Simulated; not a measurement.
# CeInCu: spectral function in the small cell's zone, part 3 of 3

Wanted: the spectral function A(k,E) of CeInCu along the parent's path. Spin–orbit coupling is left out of the bands unless a step names it.

DFT, LDA+U, plane-wave PAW, default files, scalar-relativistic (the session's first sound run).

So far. Step 2 (Effective bands): At the Fermi level the DOS is 4.30 states/eV a cell, and on the broadened curves Ce 5d holds 49 % of the total there.

In doubt: a part-filled 4f shell, where there is one, can sit in one of many states, so energies may not be the lowest and differences between runs may mislead.

## (3) With PBEsol

This step: DFT, PBEsol+U, plane-wave PAW, default files, scalar-relativistic.

The run is repeated with PBEsol on the same cell, to see how much the levels hang on the functional.

input.yaml

```yaml
crystal:
  lattice:
    - [4.7391638077, 0.0, 0.0]
    - [-2.3695819038, 4.1042362501, 0.0]
    - [0.0, 0.0, 6.7344938448]
  atoms:
    - { symbol: Ce, position: [0.0, 0.0, 0.0], spin: 1.0 }
    - { symbol: Ce, position: [0.0, 0.0, 0.5], spin: 1.0 }
    - { symbol: In, position: [0.6666666667, 0.3333333333, 0.25] }
    - { symbol: In, position: [0.3333333333, 0.6666666667, 0.75] }
    - { symbol: Cu, position: [0.6666666667, 0.3333333333, 0.75], spin: 0.6 }
    - { symbol: Cu, position: [0.3333333333, 0.6666666667, 0.25], spin: 0.6 }
magnetization:
  spin_polarized: true
kpoints:
  mp_grid: { grid: [12, 12, 6] }
scf:
  occupations: { method: fermi_dirac, width: 0.05 }
  n_extra_bands: 10
hamiltonian:
  xc: pbesol
  pseudopotentials: { kind: paw }
  hubbard: [{ species: Ce, l: f, u_eff: 5 }]
output:
  forces: true
  stress: true
  eigenstates:
    kpoints:
      - [0.0, 0.0, 0.0]
      - [0.05, 0.0, 0.0]
      - [0.1, 0.0, 0.0]
      - [0.15, 0.0, 0.0]
      - [0.2, 0.0, 0.0]
      - [0.25, 0.0, 0.0]
      # [... 31 more points ...]
      - [0.0, 0.0, -0.16666667]
      - [0.0, 0.0, -0.08333333]
    e_range: [-9.0, 4.0]
    unfold: { supercell_matrix: [[1, 0, 0], [0, 1, 0], [0, 0, 2]] }
```

Run with:

```console
$ dft run input.yaml --threads 4 --pin off --max-ram 10240MiB --backend cpu --events-out ev --progress --plain --runs-dir out
```

Numbers of over 12 decimals in the logs are rounded to 6 here.

Output:

```text
[...]
Crystal: 6 atoms, lattice volume = 130.990 Å³
Basis set: ecut = 420 eV, 2561 PW (Γ), exchange–correlation on 64×64×96 points (8 copies of the dense FFT grid, shifted against one another)
Bands: 68, of which v1, the nominal top of the filled ones, is band 44 counted from 1 (43 counted from 0)
Symmetry: 24 space group operations
[...]
k-points: 76 of 864
[...]
Starting moments: Σ|m| = 1.2 μB on 2 of 6 sites
[...]
SCF iter   1: F=—  HF=-37210.030813 eV  |F-HF|=—  |Δ(HF+E_count)|=         —  Δρ=2.34e-1 (↑1.98e-1 ↓2.34e-1)  dr2=1.95e2  dr2_m=1.28e0  M=3.551 μB ∫|m|=3.606 μB  β_m=0.30  ethr=3.10e-3  ⟨swp⟩=4.9  Hψ=40944  notcnv=0  defer=59
[...]
SCF iter   9: F=—  HF=-37197.787010 eV  |F-HF|=—  |Δ(HF+E_count)|=   5.40e-5  Δρ=1.34e-4 (↑5.04e-5 ↓1.34e-4)  dr2=3.66e-5  dr2_m=3.83e-6  M=2.243 μB ∫|m|=2.259 μB  β_m=0.95  ethr=3.91e-7  ⟨swp⟩=2.0  Hψ=15332  notcnv=0
Bands: 54, of which v1, the nominal top of the filled ones, is band 44 counted from 1 (43 counted from 0)
[...]
SCF iter   1: F=—  HF=-37193.171374 eV  |F-HF|=—  |Δ(HF+E_count)|=         —  Δρ=3.38e-2 (↑3.38e-2 ↓2.92e-2)  dr2=5.09e-1  dr2_m=1.08e0  M=-3.612 μB ∫|m|=6.430 μB  ethr=1.14e-6  ⟨swp⟩=9.3  Hψ=53933  notcnv=0  defer=28
[...]
SCF iter  14: F=-37197.882844 eV  HF=-37197.882844 eV  |F-HF|=3.06e-8  |Δ(HF+E_count)|=   1.20e-6  Δρ=2.95e-6 (↑2.95e-6 ↓2.80e-6)  dr2=4.79e-8  dr2_m=7.24e-10  M=2.352 μB ∫|m|=2.402 μB  ethr=1.14e-10  ⟨swp⟩=17.0  Hψ=60892  notcnv=0
SCF 1 converged in 14 iterations: F = -37197.882844 eV  dr2 = 4.79e-8
[...]
NSCF: frozen V_eff on 39 k-points
SCF converged after 23 iterations (9 of them in the search for the orbital order of the open f shells)
Magnetization: 2.3524 μB (45.1762 up, 42.8238 down)
Absolute magnetization: 2.3757 μB (∫|ρ↑−ρ↓|, with the PAW one-centre terms)
[...]
Per-site moments (μB) at R_I (Å): [(1.051483, 1.325220), (1.051483, 1.325220), (0.00589573, 1.128665), (0.00589573, 1.128665), (0.00951994, 1.128665), (0.00951994, 1.128665)]
Free energy (F): -37197.882844 eV
[...]
Internal energy: -37197.846961 eV  (E = F + TS)
E sigma→0 (E₀):  -37197.864902 eV
Entropy (-TS):   -0.035883 eV (-5.981 meV/atom)
Fermi energy:    13.566787 eV
[...]
--- Stress (GPa, compression-positive) ---
        1.620458      -0.000000       0.000000
        0.000000       1.620458       0.000000
        0.000000       0.000000       2.466937
  P = ⅓ Tr σ = 1.9026 GPa (19.026 kbar)
--- Band table (eV; the first three rows and the last of 152) ---
  k-point 0 ↑: bands = [... 40 lower, 11.3664, 12.1870, 12.1870, 13.0287, 13.7969, 13.7969, 14.6483, 15.1341, ... 6 higher]
  k-point 1 ↑: bands = [... 40 lower, 11.7605, 12.3094, 12.3094, 13.2621, 13.9139, 13.9139, 14.5300, 14.5300, ... 6 higher]
  k-point 2 ↑: bands = [... 40 lower, 12.6431, 12.6431, 12.7260, 13.7427, 13.7840, 13.7840, 14.2666, 14.2666, ... 6 higher]
  k-point 75 ↓: bands = [... 40 lower, 12.4921, 12.4921, 13.9053, 13.9053, 14.3073, 14.3073, 15.8503, 15.8503, ... 6 higher]
Occupation matrices written to <dir>
```

Elapsed: 75 s, on 4 threads of Intel Xeon 6975P-C (Granite Rapids), shared host; peak memory 1.6 GiB; 4.7 min of CPU time.

This step gave:

```
free energy             : -37197.8828 eV
energy at zero smearing : -37197.8649 eV
smearing term TS        : 0.03588 eV
Fermi energy            : 13.57 eV
magnetization           : 2.352 μB
absolute magnetization  : 2.376 μB
site moments            : 1.051, 1.051, 0.005896, 0.005896, 0.009520, 0.009520 μB
pressure                : 1.903 GPa
```

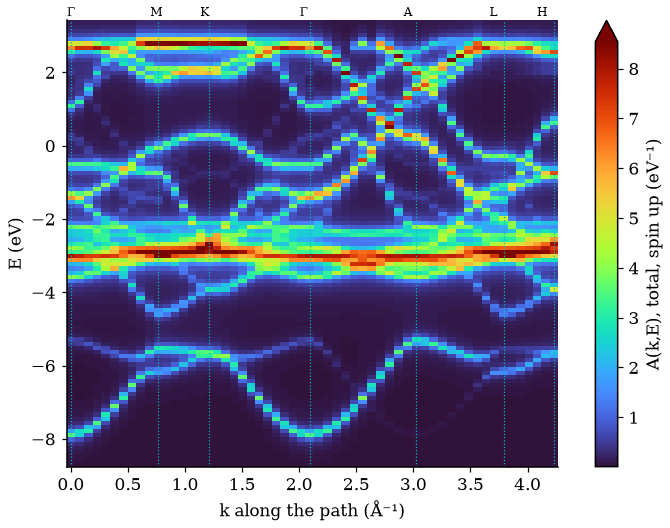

A(k,E), total, spin up over k along the path and E. Zero: Fermi level.

Peaks of A(k,E) at the labelled points: for each region the eleven nearest the zero at most, each over 6 % of that point's highest, and the highest may be left out; weight and spread sum the levels within three half widths or 0.3 eV, so near peaks share levels. Peaks of the spectral function, the first 40 of 65 rows:

```csv
point,weight on,E (eV),A (1/eV),weight near the peak,rms spread of levels (eV)
Γ,total,-3.06,18.83,5.062,0.037
Γ,total,-2.74,9.586,3.409,0.156
Γ,total,-2.46,4.03,3.744,0.22
Γ,total,-2.4,4.06,1.786,0.106
Γ,total,-2.26,4.473,1.786,0.106
Γ,total,-1.34,12.15,3.777,0.041
Γ,total,-0.54,4.143,0.953,0
Γ,total,-0.08,4.143,0.964,0
Γ,total,0.98,4.893,1.749,0.06
Γ,total,1.06,4.589,1.749,0.06
Γ,total,2.72,8.587,2.397,0.058
M,total,-2.96,19.5,8.882,0.114
M,total,-2.86,18.74,9.792,0.138
M,total,-2.14,2.914,0.594,0.046
M,total,-0.72,4.086,0.925,0
M,total,-0.36,4.505,1.008,0.023
M,total,0,6.612,2.029,0.063
M,total,1.82,4.993,2.957,0.118
M,total,2.06,8.798,3.942,0.157
M,total,2.24,5.731,2.956,0.091
M,total,2.8,11.61,4.212,0.069
M,total,3.24,9.562,3.548,0.082
K,total,-5.64,8.789,2.518,0.03
K,total,-3.88,5.692,1.468,0.023
K,total,-2.92,16.51,9.232,0.135
K,total,-2.7,20.02,11.04,0.151
K,total,-2.12,3.23,0.958,0.144
K,total,0.28,4.171,0.99,0
K,total,0.68,4.306,1.032,0.005
K,total,2.04,8.795,3.783,0.097
K,total,2.24,8.948,3.783,0.097
K,total,2.84,9.913,2.922,0.093
K,total,3.3,13.15,3.626,0.062
A,total,-2.74,10.13,3.591,0.161
A,total,-2.4,5.074,2.214,0.11
A,total,-2.24,4.913,2.214,0.11
A,total,0.24,9.909,3.761,0.063
A,total,0.34,9.938,3.761,0.063
A,total,1.08,1.445,0.251,0.051
A,total,1.58,9.584,3.881,0.087
```

Levels are drawn here with a half width of 0.08 eV, so heights of A(k,E) don't compare between steps with other widths.

## (4) Results

```json
{
  "least gap of the main run, on its meshes and path": "under 0.05 eV or none",
  "weight of the stored levels near the edges (6 eV each way at most) held by levels of under half a state": "21 %, in 10.8 levels a point",
  "strongest listed peak within 13 eV of the zero, at 1486.7 eV": "3.0 eV binding, mostly Cu 3d",
  "strongest listed peak within 13 eV of the zero, at 21.2 eV": "3.0 eV binding, mostly Cu 3d",
  "Ce 4f centre of the filled part": "-2.21 eV (1.1 states an atom)"
}
```

What this shows: In CeInCu, 50 % of the unfolded weight of the stored levels near the edges (6 eV each way at most) lies in levels of weight 0.8 or more, which follow one band of the small cell, and 21 % in levels under 0.5 (counting the strongest levels, 40 or so a point); close or degenerate levels can share a band's weight without a visible splitting, and the cell has no clear gap on its mesh. At 21.2 eV the valence spectrum has its highest listed peaks within 10.8 eV at 1.0 eV (Ce 5d) and 3.0 eV (Cu 3d). At 1486.7 eV the valence spectrum has its highest listed peaks within 13 eV at 2.2 eV (Ce 4f) and 3.0 eV (Cu 3d), and the deeper In 4d line at 14.2 eV is higher still (without the spin–orbit splitting that a measurement shows). The shell named is the one with most of the intensity, cross sections included, not always the one with most states there. The state is magnetic, reached from one typed start; no other magnetic start was tried. The structure comes from a computed Materials Project entry, not from a measurement. Band theory can't give the multiplets or the screened and unscreened peaks that open f shells show in photoemission, so the f part is a rough guide. Spin–orbit coupling is left out, which matters for the heavy atoms here. The small cell is a construct: the lattice that results if the sites told apart by the superstructure are taken as alike. No such crystal need exist. Point labels of the unfolded spectra are those of the small cell's ideal zone; band tables of other cells use their own zones, and a strained cell shifts the points a little. In an ordered cell, fractional weights come from the new period, which folds the small cell's bands onto each other and mixes them.

[Logs are printed without paths, hosts, clocks, repeated set-up lines and the standing remarks that a program may print on its own settings, such as how far it seeks lower states.]

[Hosts, paths, dates, database ids (printed as entryN), source tags and the programs' standing remarks are cut or masked in the printed files.]

[Maps of the electrostatic potential energy from the program leave out the sawtooth potential of an applied field or a dipole correction, so their vacuum need not be flat; work functions include it.]
